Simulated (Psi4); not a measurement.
# NF3 (nitrogen trifluoride) at PBE/cc-pVTZ

What is the vertical ionisation energy of NF3 (nitrogen trifluoride) at PBE/cc-pVTZ? 

Program for the calculation: Psi4 1.11.

**What was measured.**

From NIST CCCBDB, for the gas: dipole moment 0.23 D.

The runs below are set against these values where they give the same quantity.

### Step 1. The molecule

NF3: 4 atoms, total charge 0, spin state singlet. SMILES: `FN(F)F`. The coordinates come from a PBE0-D4/def2-TZVP relaxation.

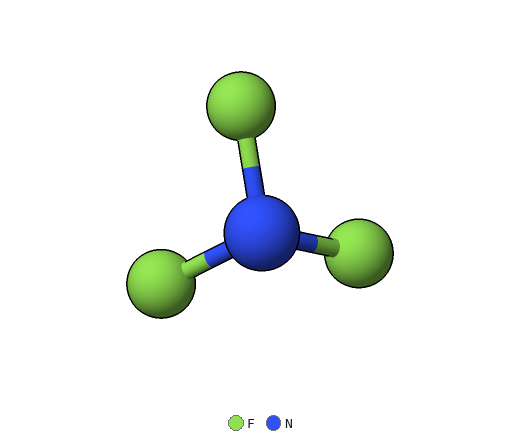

The structure, seen from a chosen angle (fluorine green, nitrogen blue).

### Step 2. Energy and forces at PBE/cc-pVTZ

The input, calc.py:

```python
import psi4

psi4.set_memory('2200 MB')
psi4.set_num_threads(1)
psi4.core.set_output_file('output.dat', False)

m = psi4.geometry("""
0 1
F      0.614010     0.000340     1.066930
N      0.353420    -0.074150    -0.266250
F     -0.636280    -1.006490    -0.312240
F     -0.331150     1.080310    -0.488440
symmetry c1
""")

psi4.set_options({
    'basis': 'cc-pVTZ',
    'puream': True,
    'e_convergence': 1e-09,
    'd_convergence': 1e-08,
    'scf_type': 'pk',
    'dft_radial_points': 99,
    'dft_spherical_points': 590,
})

e_tot, wfn = psi4.gradient('PBE', molecule=m, return_wfn=True)
psi4.oeprop(wfn, 'WIBERG_LOWDIN_INDICES', 'DIPOLE', 'MULLIKEN_CHARGES', title='PBE')
print('gradient / Eh bohr^-1')
print(e_tot.np.round(6))
print(f'energy = {wfn.energy():.10f} Eh')
for k, v in sorted(psi4.core.scalar_variables().items()):
    print(f'{k:45s} {v:18.10f}')
```

On the command line:

```console
$ python calc.py
```

output.dat:

```text
[...]
  Running in c1 symmetry.
[...]
  Nuclear repulsion =  134.276059580442933
[...]
  Multiplicity = 1
[...]
  Nalpha       = 17
  Nbeta        = 17
[...]
    Number of basis functions: 120
[...]
   @RKS iter   1:  -353.85420453788248   -1.28238e-01   3.76833e-03 ADIIS/DIIS
[...]
   @RKS iter  10:  -353.90503646169043   -7.10543e-12   3.24115e-09 DIIS
[...]
    Orbital Energies [Eh]
    ---------------------
    Doubly Occupied:
       1A    -24.326553     2A    -24.326548     3A    -24.326540
       4A    -14.262754     5A     -1.279404     6A     -1.147574
       7A     -1.147565     8A     -0.750281     9A     -0.579787
      10A     -0.579783    11A     -0.519462    12A     -0.429912
      13A     -0.429908    14A     -0.385094    15A     -0.385090
      16A     -0.368254    17A     -0.298492
[...]
  @RKS Final Energy:  -353.90503646169043
   => Energetics <=
    Nuclear Repulsion Energy =            134.2760595804429329
    One-Electron Energy =                -758.3217670731200997
    Two-Electron Energy =                 307.9392916586773481
    DFT Exchange-Correlation Energy =     -37.7986206276906458
    Empirical Dispersion Energy =           0.0000000000000000
    VV10 Nonlocal Energy =                  0.0000000000000000
    Total Energy =                       -353.9050364616904290
[...]
  -Total Gradient:
     Atom            X                  Y                   Z
    ------   -----------------  -----------------  -----------------
       1       -0.007047660211    -0.001286797000    -0.027467216799
       2       -0.025862883164     0.005435256085     0.019487964455
       3        0.019717649630     0.020302141700     0.002087245770
       4        0.013210272489    -0.024432250070     0.005865118060
[...]
 Multipole Moments:
 ------------------------------------------------------------------------------------
     Multipole            Electronic (a.u.)      Nuclear  (a.u.)        Total (a.u.)
 ------------------------------------------------------------------------------------
 L = 1.  Multiply by 2.5417464519 to convert [e a0] to [Debye]
 Dipole X            :         -0.2540151            0.2619290            0.0079138
 Dipole Y            :          0.0533551           -0.0549564           -0.0016012
 Dipole Z            :          0.1913752           -0.1973249           -0.0059497
 Magnitude           :                                                    0.0100296
[...]
  Mulliken Charges: (a.u.)
   Center  Symbol    Alpha    Beta     Spin     Total
       1     F     4.54503  4.54503  0.00000 -0.09007
       2     N     3.36490  3.36490  0.00000  0.27020
       3     F     4.54504  4.54504  0.00000 -0.09008
       4     F     4.54503  4.54503  0.00000 -0.09006
   Total alpha = 17.00000, Total beta = 17.00000, Total charge = -0.00000
  Wiberg Bond Indices using Orthogonal Lowdin Orbitals:
[...]
```

On the terminal:

```text
gradient / Eh bohr^-1
[[-0.007048 -0.001287 -0.027467]
 [-0.025863  0.005435  0.019488]
 [ 0.019718  0.020302  0.002087]
 [ 0.01321  -0.024432  0.005865]]
energy = -353.9050364617 Eh
CURRENT ENERGY                                   -353.9050364617
CURRENT REFERENCE ENERGY                         -353.9050364617
DD SOLVATION ENERGY                                 0.0000000000
DFT FUNCTIONAL TOTAL ENERGY                      -353.9050364617
DFT TOTAL ENERGY                                 -353.9050364617
DFT VV10 ENERGY                                     0.0000000000
DFT XC ENERGY                                     -37.7986206277
GRID ELECTRONS ALPHA                               16.9999998540
GRID ELECTRONS BETA                                16.9999998540
GRID ELECTRONS TOTAL                               33.9999997081
NUCLEAR REPULSION ENERGY                          134.2760595804
ONE-ELECTRON ENERGY                              -758.3217670731
PCM POLARIZATION ENERGY                             0.0000000000
PE ENERGY                                           0.0000000000
SCF ITERATION ENERGY                             -353.9050364617
SCF ITERATIONS                                     10.0000000000
SCF TOTAL ENERGY                                 -353.9050364617
TWO-ELECTRON ENERGY                               307.9392916587
XC GRID RADIAL POINTS                              99.0000000000
XC GRID SPHERICAL POINTS                          590.0000000000
XC GRID TOTAL POINTS                           223949.0000000000
```

Wall time 22 s (1 thread of Intel Xeon 6975P-C (Granite Rapids), shared host); peak memory 0.75 GiB.

### Step 3. The doublet cation at the same level

The input, job.dat:

```
memory 2.2 GB

molecule {
  1 2
  F      1.16031074     0.00064251     2.01620549
  N      0.66786701    -0.14012319    -0.50313958
  F     -1.20239494    -1.90199045    -0.59004809
  F     -0.62578281     2.04149003    -0.92301783
  units au
  symmetry c1
}

set {
  basis cc-pVTZ
  reference uks
  puream true
  e_convergence 1e-09
  d_convergence 1e-08
  scf_type pk
  dft_radial_points 99
  dft_spherical_points 590
  maxiter 100
}

E, wfn = gradient("pbe", return_wfn=True)
oeprop(wfn, "QUADRUPOLE", "WIBERG_LOWDIN_INDICES", "LOWDIN_CHARGES")
print_variables()
```

On the command line:

```console
$ psi4 -i job.dat -o job.out -n 1
```

job.out:

```text
[...]
  Running in c1 symmetry.
[...]
  Nuclear repulsion =  134.276059561418833
[...]
  Multiplicity = 2
[...]
  Nalpha       = 17
  Nbeta        = 16
[...]
    Number of basis functions: 120
[...]
   @UKS iter   1:  -353.36226292489903    3.63703e-01   3.92627e-03 ADIIS/DIIS
[...]
   @UKS iter  12:  -353.43553037659927   -6.63363e-11   7.44973e-09 DIIS
[...]
   @S^2 Observed:                7.525634885E-01
[...]
    Orbital Energies [Eh]
    ---------------------
    Alpha Occupied:
       1A    -24.698631     2A    -24.698629     3A    -24.698623
       4A    -14.685543     5A     -1.636077     6A     -1.500226
       7A     -1.500218     8A     -1.108091     9A     -0.932084
      10A     -0.932082    11A     -0.890963    12A     -0.770809
      13A     -0.770806    14A     -0.725650    15A     -0.725648
      16A     -0.704820    17A     -0.692224
    Alpha Virtual:
      18A     -0.391982    19A     -0.391972    20A     -0.367574
      21A      0.075603    22A      0.075604    23A      0.084503
      24A      0.128494    25A      0.344543    26A      0.344543
[...]
  @UKS Final Energy:  -353.43553037659927
   => Energetics <=
    Nuclear Repulsion Energy =            134.2760595614188333
    One-Electron Energy =                -746.3493996913458659
    Two-Electron Energy =                 295.9504804797296629
    DFT Exchange-Correlation Energy =     -37.3126707264019188
    Empirical Dispersion Energy =           0.0000000000000000
    VV10 Nonlocal Energy =                  0.0000000000000000
    Total Energy =                       -353.4355303765992744
[...]
  -Total Gradient:
     Atom            X                  Y                   Z
    ------   -----------------  -----------------  -----------------
       1       -0.036418463357     0.007205781172     0.022238169564
       2        0.101833364158    -0.021362087743    -0.076714439002
       3       -0.032194654024     0.010639648443     0.026923733038
       4       -0.033203666938     0.003532449568     0.027525156901
[...]
 Multipole Moments:
 ------------------------------------------------------------------------------------
     Multipole            Electronic (a.u.)      Nuclear  (a.u.)        Total (a.u.)
 ------------------------------------------------------------------------------------
 L = 1.  Multiply by 2.5417464519 to convert [e a0] to [Debye]
 Dipole X            :         -0.0114549            0.2619290            0.2504741
 Dipole Y            :          0.0024333           -0.0549564           -0.0525231
 Dipole Z            :          0.0086389           -0.1973249           -0.1886861
 Magnitude           :                                                    0.3179597
 L = 2.  Multiply by 1.3450342976 to convert [e a0^2] to [Debye ang]
 Quadrupole XX       :        -43.6279190           31.7249748          -11.9029443
 Quadrupole XY       :         -8.3505803            8.4469461            0.0963658
[...]
```

It took 28 s on 1 thread of Intel Xeon 6975P-C (Granite Rapids), shared host; peak memory 0.76 GiB.

### Step 4. What came out

Level: PBE/cc-pVTZ.

| quantity | value |
| --- | --- |
| singlet NF3: total energy | -353.90504 Eh |
| singlet NF3: dipole moment | 0.03 D |
| singlet NF3: HOMO energy | -8.12 eV |
| singlet NF3: LUMO energy | -0.46 eV |
| singlet NF3: HOMO–LUMO gap | 7.66 eV |
| singlet NF3: largest force on an atom | 1.689 eV/Å |
| doublet cation: total energy | -353.43553 Eh |
| doublet cation: HOMO energy (highest over α and β) | -18.84 eV |
| doublet cation: LUMO energy (lowest over α and β) | -17.39 eV |
| doublet cation: ⟨S²⟩ | 0.753 |
| doublet cation: largest force on an atom | 6.647 eV/Å |
| vertical ionisation energy (to the doublet cation) | 12.776 eV |

**Reading.** The vertical ionisation energy comes to 12.78 eV (1233 kJ/mol). The largest force (singlet NF3) is 1.69 eV/Å: the shape isn't a stationary point for this species at this level. −ε(HOMO) before ionisation, 8.12 eV, is 4.65 eV below this ionisation energy. At PBE/cc-pVTZ: Experiment gives 0.23 D for the dipole moment (NIST CCCBDB), so the computed value is 0.20 D (89 %) too low.
